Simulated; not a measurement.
# SiH2 (singlet): PBE0, B3LYP over a scan of the distance Si1–H2, cc-pVDZ

How well do these functionals follow the top wave-function level for SiH2 (singlet) over a scan of the distance Si1–H2?

Method: cc-pVDZ, all electrons in the functionals; program: unnamed code, Gaussian basis.

To be run: PBE0, B3LYP, at 1.223 Å; 1.341 Å; 1.526 Å; 1.673 Å; 1.850 Å; 2.123 Å; 2.461 Å; 2.789 Å; 3.293 Å; 4.139 Å; 5.175 Å.

15 further runs of the same task are left out: 2 for a mislabelled method, 8 that didn't finish, 5 set aside as unsound or not needed.

### Step 1. What is computed

The geometry derives from a PBE0/def2-TZVP stationary point (not a proven minimum). One bond is set to the value named and the two fragments are kept rigid.

3 atoms, charge 0, spin multiplicity 1.

Atoms are counted from 1 here; the program's logs count them from 0.

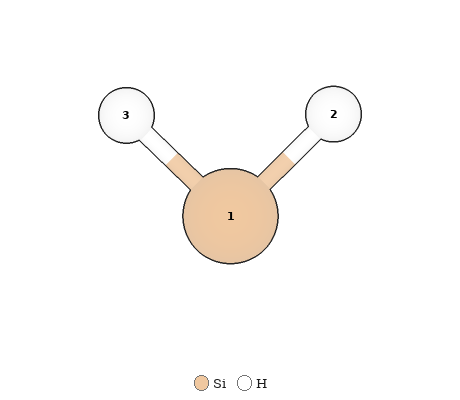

The structure; silicon light orange, hydrogen white; atoms are numbered from 1 in the order of the file.

Coordinates:

```xyz
3
H2Si
Si    0.0000   -0.0715    0.0000
H     0.0000    0.9958   -1.0900
H     0.0000    0.9958    1.0900
```

No dispersion term is added. B3LYP takes the VWN-RPA correlation.

The geometry shown and the zero of energy belong to the point 1.526 Å. The yardstick, FCI, and other wave-function levels (R restricted, U unrestricted, valence and pair active spaces) come from earlier runs.

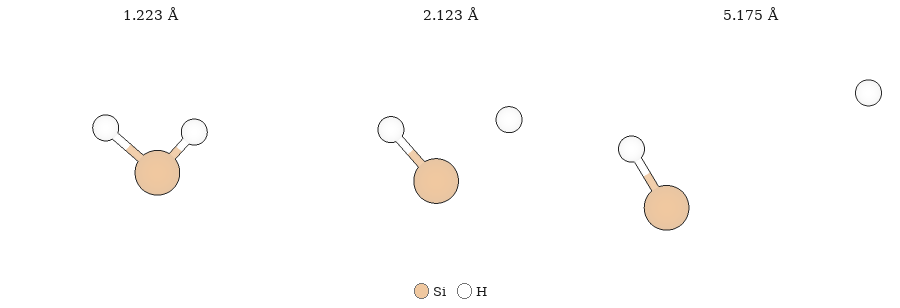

Three points of the scan; sticks are drawn by distance.

### Step 2. PBE0, 1.223 Å

in.yaml

```yaml
crystal:
  periodic: [false, false, false]
  atoms:
    - {symbol: Si, position_ang: [0.000000, -0.064390, -0.007238]}
    - {symbol: H, position_ang: [0.000000, 0.791252, -0.881084]}
    - {symbol: H, position_ang: [0.000000, 1.002914, 1.082774]}
basis:
  gaussian: {orbitals: cc-pVDZ}
magnetization: {spin_polarized: true, initial_magnetization: 0}
hamiltonian: {xc: {name: PBE0}}
output: {orbitals: {seedname: orbitals}}
```

Command:

```
dft run in.yaml --threads 1 --pin off --events-out ev --progress --plain --max-ram 2393MiB
```

Standard output, cut to the lines that bear on the results:

```text
Functional definition: PBE0
  name "PBE0"
  cite "Adamo & Barone, J. Chem. Phys. 110, 6158 (1999) doi:10.1063/1.478522"
  cite "Perdew, Burke & Ernzerhof, Phys. Rev. Lett. 77, 3865 (1996) doi:10.1103/PhysRevLett.77.3865"
  parent pbe
[...]
271 factors; integrals over basis functions are off by at most 1.1e-3 eV
[...]
mean field -7903.09281094 eV, -290.4333038933 hartree, gradient 1.5e-5 eV, S^2 0.109141; 4 other end points of the search recorded, 0 dependent functions left out
reference -7903.09283077 eV, -290.4333046222 hartree; 8, 8 occupied and 20, 20 virtual orbitals, 271 factors
Total energy: -7903.09283077 eV, -290.4333046222 hartree
```

Wall time 1.2 s (1 thread of Arm Neoverse V1, shared host).

From the report: ⟨S²⟩ of the determinant 0.109 (pure singlet: 0.00).

The fields below are evaluated on a grid from the run's orbitals.

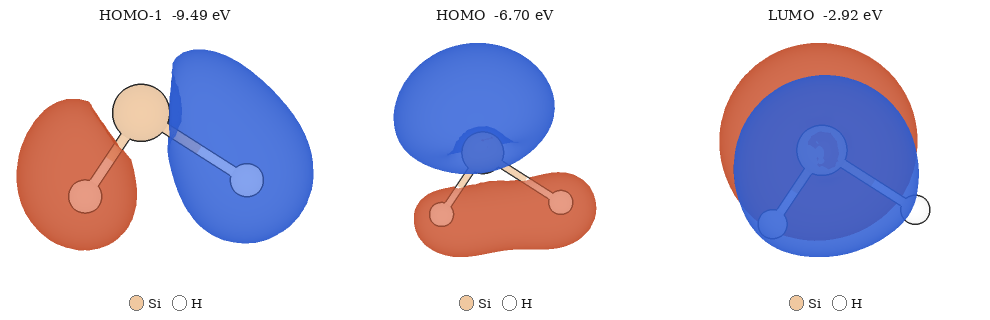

PBE0/cc-pVDZ orbitals (alpha spin) near the gap, drawn at the value that encloses 70 % of each; the two colours are the two signs.

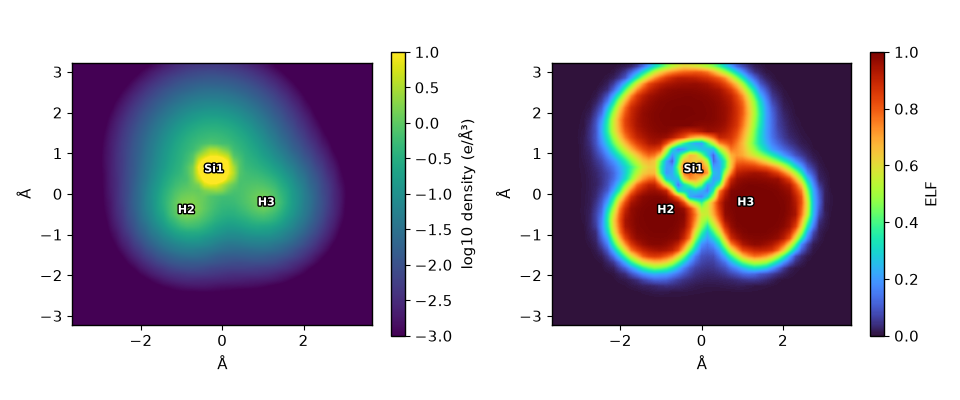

Density (left) and ELF (right) in a plane through or near 3 of the atoms.

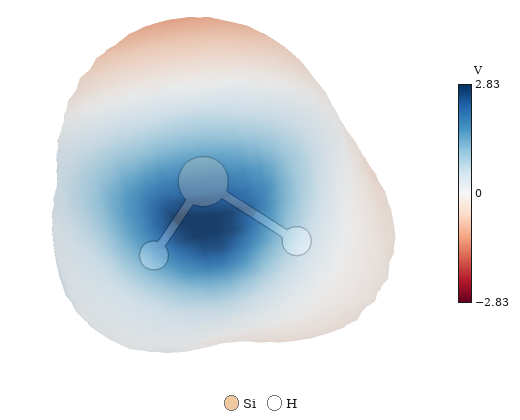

Electrostatic potential on the surface of density 0.002 e/bohr³; red is low, blue high. It runs from -0.94 to 2.83 V.

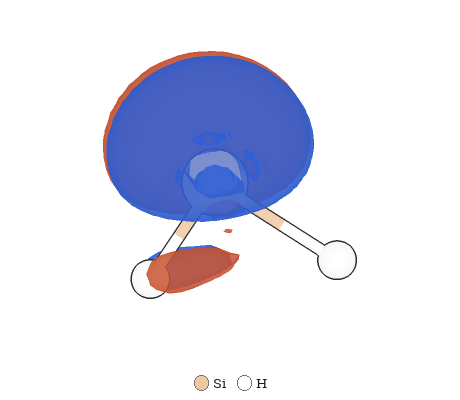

Spin density at ±0.02 e/Å³ (alpha excess blue, beta excess red).

### Step 3. PBE0, 1.341 Å

in.yaml

```yaml
crystal:
  periodic: [false, false, false]
  atoms:
    - {symbol: Si, position_ang: [0.000000, -0.067154, -0.004415]}
    - {symbol: H, position_ang: [0.000000, 0.871043, -0.962573]}
    - {symbol: H, position_ang: [0.000000, 1.000150, 1.085597]}
basis:
  gaussian: {orbitals: cc-pVDZ}
magnetization: {spin_polarized: true, initial_magnetization: 0}
hamiltonian: {xc: {name: PBE0}}
output: {forces: true, orbitals: {seedname: orbitals}}
```

Same command.

Standard output, cut to the lines that bear on the results:

```text
Functional definition: PBE0
  name "PBE0"
  cite "Adamo & Barone, J. Chem. Phys. 110, 6158 (1999) doi:10.1063/1.478522"
  cite "Perdew, Burke & Ernzerhof, Phys. Rev. Lett. 77, 3865 (1996) doi:10.1103/PhysRevLett.77.3865"
  parent pbe
[...]
271 factors; integrals over basis functions are off by at most 1.1e-3 eV
[...]
reference -7903.90437251 eV, -290.4631282309 hartree; 8, 8 occupied and 20, 20 virtual orbitals, 271 factors
Total energy: -7903.90437251 eV, -290.4631282309 hartree
Atom 0 at     0.000000    -0.067154    -0.004415 Å, force     0.000000    -3.228502     3.121268 eV/Å
Atom 1 at     0.000000     0.871043    -0.962573 Å, force     0.000000     3.134631    -3.332043 eV/Å
Atom 2 at     0.000000     1.000150     1.085597 Å, force    -0.000000     0.093871     0.210775 eV/Å
Dipole moment:    -0.000000     0.110362    -0.061923 e Å
```

Wall time 1.3 s (1 thread of Arm Neoverse V1, shared host).

From the report: ⟨S²⟩ of the determinant 0.063 (pure singlet: 0.00).

### Step 4. PBE0, 1.526 Å

in.yaml

```yaml
crystal:
  periodic: [false, false, false]
  atoms:
    - {symbol: Si, position_ang: [0.000000, -0.071477, 0.000000]}
    - {symbol: H, position_ang: [0.000000, 0.995827, -1.090012]}
    - {symbol: H, position_ang: [0.000000, 0.995827, 1.090012]}
basis:
  gaussian: {orbitals: cc-pVDZ}
magnetization: {spin_polarized: true, initial_magnetization: 0}
hamiltonian: {xc: {name: PBE0}}
output: {forces: true, orbitals: {seedname: orbitals}}
```

The command is unchanged.

Standard output, cut to the lines that bear on the results:

```text
Functional definition: PBE0
  name "PBE0"
  cite "Adamo & Barone, J. Chem. Phys. 110, 6158 (1999) doi:10.1063/1.478522"
  cite "Perdew, Burke & Ernzerhof, Phys. Rev. Lett. 77, 3865 (1996) doi:10.1103/PhysRevLett.77.3865"
  parent pbe
[...]
271 factors; integrals over basis functions are off by at most 1.3e-3 eV
[...]
reference -7904.29921049 eV, -290.4776382591 hartree; 8, 8 occupied and 20, 20 virtual orbitals, 271 factors
Total energy: -7904.29921049 eV, -290.4776382591 hartree
Atom 0 at     0.000000    -0.071477     0.000000 Å, force    -0.000000    -0.323224    -0.000000 eV/Å
Atom 1 at     0.000000     0.995827    -1.090012 Å, force    -0.000000     0.161612    -0.171685 eV/Å
Atom 2 at     0.000000     0.995827     1.090012 Å, force    -0.000000     0.161612     0.171685 eV/Å
Dipole moment:     0.000000     0.062713     0.000000 e Å
```

Run time: 0.9 s. Hardware: 1 thread of Arm Neoverse V1, shared host.

From the report: ⟨S²⟩ of the determinant 0.000 (pure singlet: 0.00).

The fields below are evaluated on a grid from the run's orbitals.

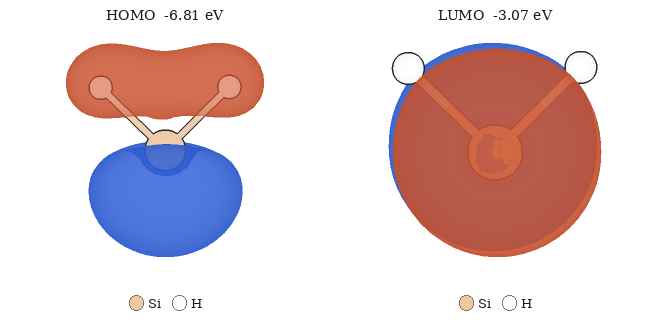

Frontier orbitals at PBE0/cc-pVDZ (alpha spin); each surface holds 70 % of the orbital's density, blue and red mark the sign.

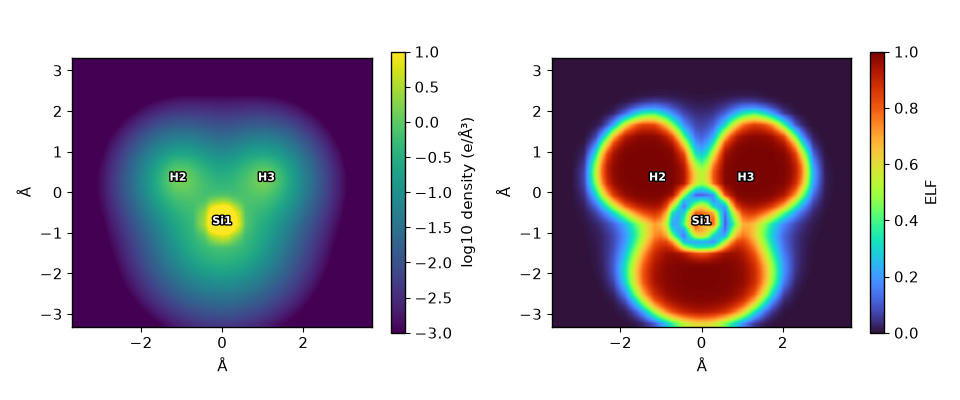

Density (left) and ELF (right) in a plane through or near 3 of the atoms.

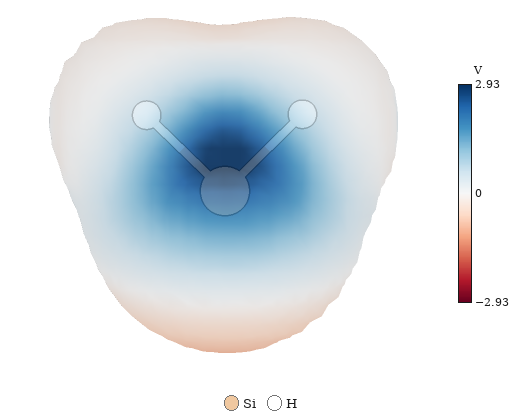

The potential that a unit positive charge feels on the 0.002 e/bohr³ surface, from -0.81 to 2.93 V.

### Step 5. PBE0, 1.673 Å

in.yaml

```yaml
crystal:
  periodic: [false, false, false]
  atoms:
    - {symbol: Si, position_ang: [0.000000, -0.074932, 0.003528]}
    - {symbol: H, position_ang: [0.000000, 1.095541, -1.191848]}
    - {symbol: H, position_ang: [0.000000, 0.992372, 1.093540]}
basis:
  gaussian: {orbitals: cc-pVDZ}
magnetization: {spin_polarized: true, initial_magnetization: 0}
hamiltonian: {xc: {name: PBE0}}
output: {forces: true, orbitals: {seedname: orbitals}}
```

Launched as before.

Standard output, cut to the lines that bear on the results:

```text
Functional definition: PBE0
  name "PBE0"
  cite "Adamo & Barone, J. Chem. Phys. 110, 6158 (1999) doi:10.1063/1.478522"
  cite "Perdew, Burke & Ernzerhof, Phys. Rev. Lett. 77, 3865 (1996) doi:10.1103/PhysRevLett.77.3865"
  parent pbe
[...]
272 factors; integrals over basis functions are off by at most 1.1e-3 eV
[...]
reference -7904.19310093 eV, -290.4737388047 hartree; 8, 8 occupied and 20, 20 virtual orbitals, 272 factors
Total energy: -7904.19310093 eV, -290.4737388047 hartree
Atom 0 at     0.000000    -0.074932     0.003528 Å, force    -0.000000     0.839566    -1.233041 eV/Å
Atom 1 at     0.000000     1.095541    -1.191848 Å, force     0.000000    -1.025008     1.079550 eV/Å
Atom 2 at     0.000000     0.992372     1.093540 Å, force     0.000000     0.185443     0.153491 eV/Å
Dipole moment:     0.000000     0.012775     0.055829 e Å
```

Wall time 0.72 s (1 thread of Arm Neoverse V1, shared host).

From the report: ⟨S²⟩ of the determinant 0.000 (pure singlet: 0.00).

From 1.526 Å: +0.106 eV.

The fields below are evaluated on a grid from the run's orbitals.

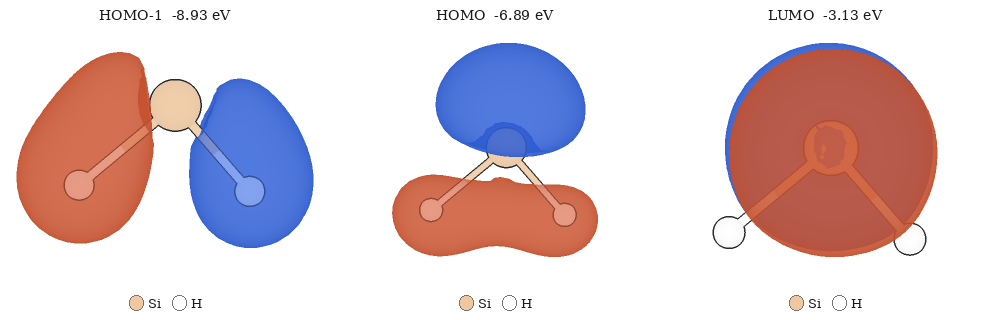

PBE0/cc-pVDZ orbitals (alpha spin) near the gap, drawn at the value that encloses 70 % of each; the two colours are the two signs.

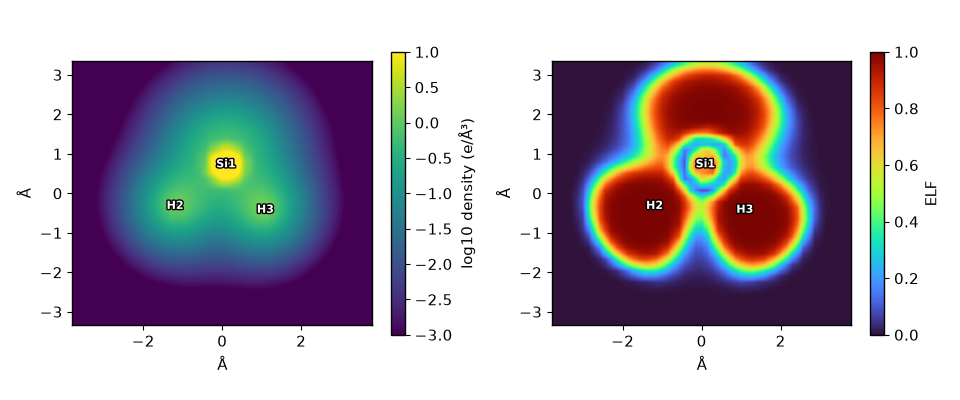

Density (left) and ELF (right) in a plane through or near 3 of the atoms.

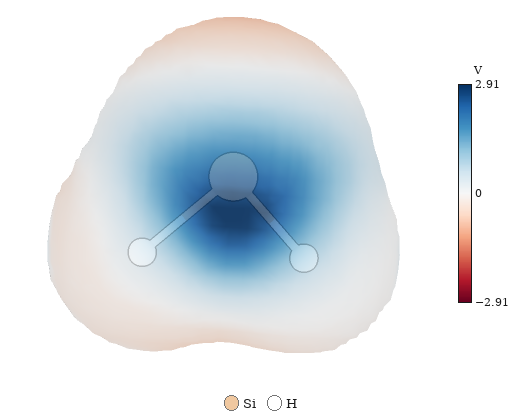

The potential that a unit positive charge feels on the 0.002 e/bohr³ surface, from -0.68 to 2.91 V.

### Step 6. PBE0, 1.850 Å

in.yaml

```yaml
crystal:
  periodic: [false, false, false]
  atoms:
    - {symbol: Si, position_ang: [0.000000, -0.079078, 0.007763]}
    - {symbol: H, position_ang: [0.000000, 1.215228, -1.314081]}
    - {symbol: H, position_ang: [0.000000, 0.988226, 1.097775]}
basis:
  gaussian: {orbitals: cc-pVDZ}
magnetization: {spin_polarized: true, initial_magnetization: 0}
hamiltonian: {xc: {name: PBE0}}
output: {forces: true, orbitals: {seedname: orbitals}}
```

Launched as before.

Standard output, cut to the lines that bear on the results:

```text
Functional definition: PBE0
  name "PBE0"
  cite "Adamo & Barone, J. Chem. Phys. 110, 6158 (1999) doi:10.1063/1.478522"
  cite "Perdew, Burke & Ernzerhof, Phys. Rev. Lett. 77, 3865 (1996) doi:10.1103/PhysRevLett.77.3865"
  parent pbe
[...]
272 factors; integrals over basis functions are off by at most 1.2e-3 eV
[...]
reference -7903.83143767 eV, -290.4604479250 hartree; 8, 8 occupied and 20, 20 virtual orbitals, 272 factors
Total energy: -7903.83143767 eV, -290.4604479250 hartree
Atom 0 at     0.000000    -0.079078     0.007763 Å, force     0.000000     1.475080    -1.919807 eV/Å
Atom 1 at     0.000000     1.215228    -1.314081 Å, force    -0.000000    -1.683998     1.782751 eV/Å
Atom 2 at     0.000000     0.988226     1.097775 Å, force    -0.000000     0.208918     0.137056 eV/Å
Dipole moment:     0.000000    -0.049634     0.125806 e Å
```

It took 0.69 s on 1 thread of Arm Neoverse V1, shared host.

From the report: ⟨S²⟩ of the determinant 0.000 (pure singlet: 0.00).

From 1.526 Å: +0.468 eV.

### Step 7. PBE0, 2.123 Å

in.yaml

```yaml
crystal:
  periodic: [false, false, false]
  atoms:
    - {symbol: Si, position_ang: [0.000000, -0.085474, 0.014294]}
    - {symbol: H, position_ang: [0.000000, 1.399830, -1.502611]}
    - {symbol: H, position_ang: [0.000000, 0.981830, 1.104306]}
basis:
  gaussian: {orbitals: cc-pVDZ}
magnetization: {spin_polarized: true, initial_magnetization: 0}
hamiltonian: {xc: {name: PBE0}}
output: {orbitals: {seedname: orbitals}}
```

Launched as before.

Standard output, cut to the lines that bear on the results:

```text
Functional definition: PBE0
  name "PBE0"
  cite "Adamo & Barone, J. Chem. Phys. 110, 6158 (1999) doi:10.1063/1.478522"
  cite "Perdew, Burke & Ernzerhof, Phys. Rev. Lett. 77, 3865 (1996) doi:10.1103/PhysRevLett.77.3865"
  parent pbe
[...]
272 factors; integrals over basis functions are off by at most 1.5e-3 eV
[...]
mean field -7903.09276954 eV, -290.4333023721 hartree, gradient 6.2e-6 eV, S^2 0.000000; 2 other end points of the search recorded, 0 dependent functions left out
reference -7903.09279007 eV, -290.4333031263 hartree; 8, 8 occupied and 20, 20 virtual orbitals, 272 factors
Total energy: -7903.09279007 eV, -290.4333031263 hartree
```

Wall time 0.63 s (1 thread of Arm Neoverse V1, shared host).

From the report: ⟨S²⟩ of the determinant 0.000 (pure singlet: 0.00).

From 1.526 Å: +1.206 eV.

### Step 8. PBE0, 2.461 Å

in.yaml

```yaml
crystal:
  periodic: [false, false, false]
  atoms:
    - {symbol: Si, position_ang: [0.000000, -0.093392, 0.022381]}
    - {symbol: H, position_ang: [0.000000, 1.628385, -1.736028]}
    - {symbol: H, position_ang: [0.000000, 0.973912, 1.112393]}
basis:
  gaussian: {orbitals: cc-pVDZ}
magnetization: {spin_polarized: true, initial_magnetization: 0}
hamiltonian: {xc: {name: PBE0}}
output: {orbitals: {seedname: orbitals}}
```

The command is unchanged.

Standard output, cut to the lines that bear on the results:

```text
Functional definition: PBE0
  name "PBE0"
  cite "Adamo & Barone, J. Chem. Phys. 110, 6158 (1999) doi:10.1063/1.478522"
  cite "Perdew, Burke & Ernzerhof, Phys. Rev. Lett. 77, 3865 (1996) doi:10.1103/PhysRevLett.77.3865"
  parent pbe
[...]
272 factors; integrals over basis functions are off by at most 1.0e-3 eV
[...]
mean field -7902.17191824 eV, -290.3994617108 hartree, gradient 8.4e-7 eV, S^2 0.000000; 2 other end points of the search recorded, 0 dependent functions left out
reference -7902.17193942 eV, -290.3994624893 hartree; 8, 8 occupied and 20, 20 virtual orbitals, 272 factors
Total energy: -7902.17193942 eV, -290.3994624893 hartree
```

Run time: 0.66 s. Hardware: 1 thread of Arm Neoverse V1, shared host.

From the report: ⟨S²⟩ of the determinant 0.000 (pure singlet: 0.00).

From 1.526 Å: +2.127 eV.

(Part 1 of 3 ends here.)
